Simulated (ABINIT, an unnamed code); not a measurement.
# NaCoO2 (R-3m): G0W0 with ABINIT, start to end, part 3 of 3

Wanted: ground state, empty states, screening and self-energy for NaCoO2 (R-3m).

ABINIT 10.8.3; PBEsol and many-body steps on it, plane waves. Known limits of the many-body steps: not at the basis limit; no spin polarisation; d states lean on the start; coarse k mesh.

So far. Step 4 (Empty states on the mesh, 4×4×4 mesh, 41 bands): On this mesh the gap is 0.786 eV. Step 5 (Screening, 4×4×4 mesh, 37 bands, screening to 98 eV): Local fields lower ε∞ by 7 %.

### Step 6. Self-energy, 4×4×4 mesh, 37 bands, screening to 98 eV

The self-energy is evaluated for the states that the input lists, and the levels follow from it, in one-shot runs by the linearised quasiparticle equation.

This step: G0W0 on PBEsol, plane waves, norm-conserving pseudopotentials.

run.abi reads:

```
acell 3*1.0 Angstrom
rprim 
  1.440684582185 0.831779631315 5.146655142004
  -1.440684582185 0.831779631315 5.146655142004
  0.000000000000 -1.663559262711 5.146655141991
ntypat 3
znucl 11 27 8
natom 4
typat 1 2 3 3
xred 
  0.000000000000 0.000000000000 0.000000000000
  0.500000000000 0.500000000000 0.500000000000
  0.230592940000 0.230592940000 0.230592940000
  0.769407060000 0.769407060000 0.769407060000
pp_dirpath "pseudos"
pseudos "Na.upf, Co.upf, O.upf"
ecut 42
ngkpt 4 4 4
nshiftk 1
shiftk 0 0 0
kptopt 1
chksymbreak 0
istwfk *1
occopt 1
irdwfk 1
optdriver 4
nband 37
gwcalctyp 0
ecutsigx 42
symsigma 1
nkptgw 2
kptgw 
  0.5000000000 0.2500000000 0.2500000000
  0.0000000000 0.0000000000 0.0000000000
bdgw 
  18 21
  17 21
ecuteps 3.6
irdscr 1
ppmodel 1
indata_prefix "in"
outdata_prefix "out"
tmpdata_prefix "tmp"
```

Command:

```console
$ OMP_NUM_THREADS=1 mpirun -n 4 abinit run.abi > log
```

Numbers of over 12 decimals in the logs are rounded to 6 here.

The log of the run:

```text
.Version 10.8.3 of ABINIT. v10.8.2 released Aug 2026.

 Symmetries : space group R-3 m (#166); Bravais hR (rhombohedral)
[... echo of the input left out ...]
== DATASET  1 ==================================================================
-   mpi_nproc: 4, omp_nthreads: 1 (-1 if OMP is not activated)

--- !DatasetInfo
iteration_state: {dtset: 1, }
dimensions: {natom: 4, nkpt: 13, mband: 37, nsppol: 1, nspinor: 1, nspden: 1, mpw: 3268, }
cutoff_energies: {ecut:  42.0, pawecutdg:  -1.0, }
electrons: {nelect:   3.80000000E+01, charge:   0.00000000E+00, occopt:   1.00000000E+00, tsmear:   1.00000000E-02, }

 SIGMA: Calculation of the GW corrections

 Based on a program developped by R.W. Godby, V. Olevano, G. Onida, and L. Reining.
 Incorporated in ABINIT by V. Olevano, G.-M. Rignanese, and M. Torrent.
.Using double precision arithmetic ; gwpc =  8

[... cell and pseudopotentials left out ...]
--------------------------------------------------------------------------------

 ==== K-mesh for the wavefunctions ====
 Number of points in the irreducible wedge :    13
[... list of points left out ...]
 Together with 12 symmetry operations and time-reversal symmetry
 yields    64 points in the full Brillouin Zone.

 ==== Q-mesh for screening function ====
 Number of points in the irreducible wedge :    13
[... list of points left out ...]
 Together with 12 symmetry operations and time-reversal symmetry
 yields    64 points in the full Brillouin Zone.

 vcoul_init : cutoff-mode = AUXILIARY_FUNCTION
 q-points for optical limit:   1
     1)      0.000010    0.000020    0.000030
 setmesh: FFT mesh size selected  =    60x   60x   60
          total number of points  =       216000

 Number of electrons calculated from density =   38.0000; Expected =   38.0000
 average of density, n =  0.152172
 r_s =    1.1620
 omega_plasma =   37.6290 [eV]

 === KS Band Gaps ===
  >>>> For spin  1
   Minimum direct gap =   0.7864 [eV], located at k-point      :   0.5000  0.2500  0.2500
   Fundamental gap    =   0.7864 [eV], Top of valence bands at :   0.5000  0.2500  0.2500
                                       Bottom of conduction at :   0.5000  0.2500  0.2500
 SIGMA fundamental parameters:
 PLASMON POLE MODEL  1
 number of plane-waves for SigmaX                 3179
 number of plane-waves for SigmaC and W             87
 number of plane-waves for wavefunctions          3179
 number of bands                                    37
 number of independent spin polarizations            1
 number of spinorial components                      1
 number of k-points in IBZ                          13
 number of q-points in IBZ                          13
 number of symmetry operations                      12
 number of k-points in BZ                           64
 number of q-points in BZ                           64
 number of frequencies for dSigma/dE                 9
 frequency step for dSigma/dE [eV]                0.25
 number of omega for Sigma on real axis              0
 max omega for Sigma on real axis  [eV]           0.00
 zcut for avoiding poles [eV]                     0.10

 EPSILON^-1 parameters (SCR file):
 dimension of the eps^-1 matrix on file             87
 dimension of the eps^-1 matrix used                87
 number of plane-waves for wavefunctions          3179
 number of bands                                    37
 number of q-points in IBZ                          13
 number of frequencies                               2
 number of real frequencies                          1
 number of imag frequencies                          1

 matrix elements of self-energy operator (all in [eV])

 Perturbative Calculation

--- !SelfEnergy_ee
iteration_state: {dtset: 1, }
kpoint     : [   0.500,    0.250,    0.250, ]
spin       : 1
KS_gap     :    0.786
QP_gap     :    1.824
Delta_QP_KS:    1.037
data: !SigmaeeData |
     Band     E0 <VxcDFT>   SigX SigC(E0)      Z dSigC/dE  Sig(E)    E-E0       E
       18   6.300 -28.470 -36.162   8.398   0.697  -0.434 -27.978   0.492   6.793
       19   6.741 -28.432 -35.734   8.014   0.704  -0.420 -27.930   0.502   7.243
       20   7.528 -26.524 -20.410  -3.991   0.725  -0.379 -24.985   1.539   9.067
       21   8.401 -27.248 -20.860  -4.067   0.711  -0.407 -25.599   1.649  10.049

--- !SelfEnergy_ee
iteration_state: {dtset: 1, }
kpoint     : [   0.000,    0.000,    0.000, ]
spin       : 1
KS_gap     :    2.045
QP_gap     :    3.205
Delta_QP_KS:    1.160
data: !SigmaeeData |
     Band     E0 <VxcDFT>   SigX SigC(E0)      Z dSigC/dE  Sig(E)    E-E0       E
       17   5.588 -28.629 -36.042   8.248   0.680  -0.470 -28.061   0.568   6.155
       18   5.588 -28.629 -36.042   8.248   0.680  -0.470 -28.061   0.568   6.155
       19   6.561 -27.831 -35.332   8.150   0.701  -0.426 -27.376   0.455   7.016
       20   8.605 -27.282 -21.540  -3.483   0.715  -0.398 -25.666   1.616  10.221
       21   8.605 -27.282 -21.540  -3.483   0.715  -0.398 -25.666   1.616  10.221

== END DATASET(S) ==============================================================
================================================================================

 -outvars: echo values of variables after computation  --------
           etotal      0.0000000000E+00
            nband          37
             nkpt          13
          spgroup         166
 [... the other variables as echoed above ...]

 Calculation completed.
```

This step gave:

- G0W0 gap on the points computed: 1.824 eV
- starting gap on the mesh: 0.7864 eV
- k of the valence top: 0.5, 0.25, 0.25
- k of the conduction bottom: 0.5, 0.25, 0.25
- Z at the valence top: 0.704
- Z at the conduction bottom: 0.725
- least direct G0W0 gap on the computed points: 1.824 eV

The gap on the mesh goes from 0.79 eV to 1.82 eV, a correction of +1.04 eV.

Limits: finite bands, cutoff and mesh; no spin polarisation; d states lean on the start; coarse k mesh. v1 is the top filled band, c1 the lowest empty one. Levels before and after the correction, in eV, zero at the valence-band top of each column:

|  | conduction bottom | valence top |
| --- | --- | --- |
| Kohn-Sham | 0.79 | 0.00 |
| G0W0 | 1.82 | 0.00 |

|  | level | energy (eV) |
| --- | --- | --- |
| Kohn-Sham | (0.5 0.25 0.25) v2 | -0.441 |
| Kohn-Sham | (0.5 0.25 0.25) v1 | 0.000 |
| Kohn-Sham | (0.5 0.25 0.25) c1 | 0.786 |
| Kohn-Sham | (0.5 0.25 0.25) c2 | 1.659 |
| G0W0 | (0.5 0.25 0.25) v2 | -0.450 |
| G0W0 | (0.5 0.25 0.25) v1 | 0.000 |
| G0W0 | (0.5 0.25 0.25) c1 | 1.824 |
| G0W0 | (0.5 0.25 0.25) c2 | 2.806 |

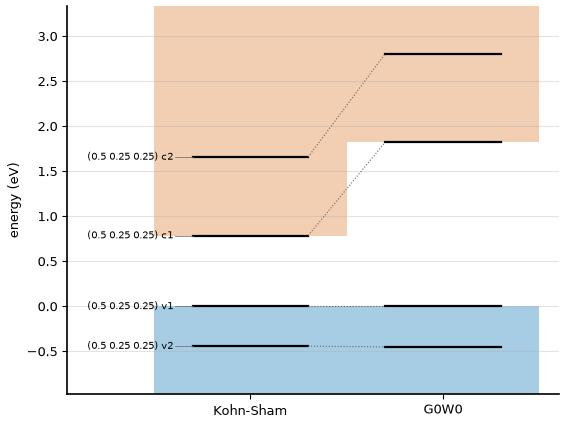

Levels before and after the correction. Shaded: valence and conduction bands.

### Step 8. Outcome

- PBEsol gap: 0.77 eV, indirect (only 19 meV under the direct gap)
- G0W0 gap on the mesh: 1.82 eV
- GW settings: 4×4×4 mesh, 37 bands, screening to 98 eV, Godby-Needs plasmon pole
- known limits: not at the basis limit; no spin polarisation; d states lean on the start; coarse k mesh

G0W0 moves the gap on the mesh from 0.79 eV to 1.82 eV (+1.04 eV), with Z of 0.70 and 0.72 at the edges. Local fields lower the RPA ε∞ on this mesh from 11.10 to 10.32. Only 2 of the mesh's irreducible points were corrected, so a valley elsewhere could overtake. The dearest step here is «ground state». Bands and cutoff are finite, so the gap is not at the basis limit. The miss can reach some tenths of an eV and take either sign; the mesh is an error of its own. In the G0W0 run levels were corrected at 2 k points alone, so a gap called «on the mesh» is the least over those, and an edge elsewhere would be missed. The 4×4×4 mesh is coarse for this cell, which bears on the long-range parts of exchange and screening. The runs have no spin polarisation. For a closed low-spin shell that is the natural state; where a d or f shell is open it is a constraint, and the gap is then not the crystal's own. With d states at the gap, one-shot GW leans hard on its start.

[Paths, hosts, dates, memory and timing lines, banners, echoed tables and standing remarks are left out of the program output.]

[Logs are printed without paths, hosts, clocks, repeated set-up lines and the standing remarks that a program may print on its own settings, such as how far it seeks lower states.]

[Runs of the session that timed out or met a known fault of the program may be left out.]

[Hosts, paths, dates, database ids (printed as entryN), source tags and the programs' standing remarks are cut or masked in the printed files.]

[G0W0 gaps are taken among the corrected bands and points alone; a level outside them can change the order at an edge.]

[Where the unnamed code stands beside ABINIT at settings called matched, ABINIT's density can come from a denser mesh and the files from another edition; pairs whose starting gaps differed by over 0.03 eV were left out, so agreement reads better than it is.]
